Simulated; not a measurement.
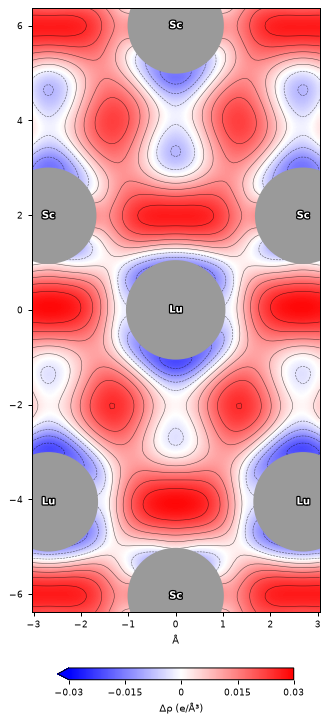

The picture shows: Lu₃Sc. Density of the crystal less the sum of free-atom densities: a map on the (110) plane of the conventional cell, with grey discs over the atomic cores. Cores are masked to 1.0 Å (Lu) and 1.0 Å (Sc).

Space group P6_3/mmc; the calculation finds a residual pressure of about −5 GPa at this fixed cell. The cell comes from a database of computed structures, not from a measurement.

Theory: DFT LDA, scalar-relativistic, plane waves, PAW.

Core electrons are frozen (PAW), so the fields are smoothed inside the atomic spheres.

```yaml
crystal:
  lattice:
    - [6.95300, 0.00000, 0.00000]
    - [-3.47650, 6.02148, 0.00000]
    - [0.00000, 0.00000, 5.37777]
  atoms:
    - { symbol: Lu, position: [0.16822, 0.33643, 0.25000] }
    - { symbol: Lu, position: [0.16822, 0.83178, 0.25000] }
    - { symbol: Lu, position: [0.66357, 0.83178, 0.25000] }
    - { symbol: Lu, position: [0.83178, 0.66357, 0.75000] }
    - { symbol: Lu, position: [0.83178, 0.16822, 0.75000] }
    - { symbol: Lu, position: [0.33643, 0.16822, 0.75000] }
    - { symbol: Sc, position: [0.33333, 0.66667, 0.75000] }
    - { symbol: Sc, position: [0.66667, 0.33333, 0.25000] }
```

Q: Describe the bonding charge.

A: Lu–Sc (3.34 Å): Δρ is about zero at the midpoint.
- Lu–Lu (3.37 Å): Δρ is −0.005 e/Å³ at the midpoint (this contact isn't in the plane drawn).
- Over the whole cell, outside the masked cores, the largest gain, 0.03 e/Å³, lies 2.0 Å from a scandium nucleus and 2.0 Å from a lutetium one, and the largest loss lies at the edge of the masked core of Lu.
- The rearranged charge, half the integral of |Δρ|, is about 0.14 e an atom.

The run behind this (8 atoms in its input) took 29 s of wall time on 2 threads of Intel Xeon 6975P-C (Granite Rapids), with a peak memory of 0.88 GiB. Command: `dft run input.yaml --threads 2 --pin off --max-ram 4096MiB --backend cpu --events-out ev --progress --plain --runs-dir out`. The host was shared, and the program was a development build.
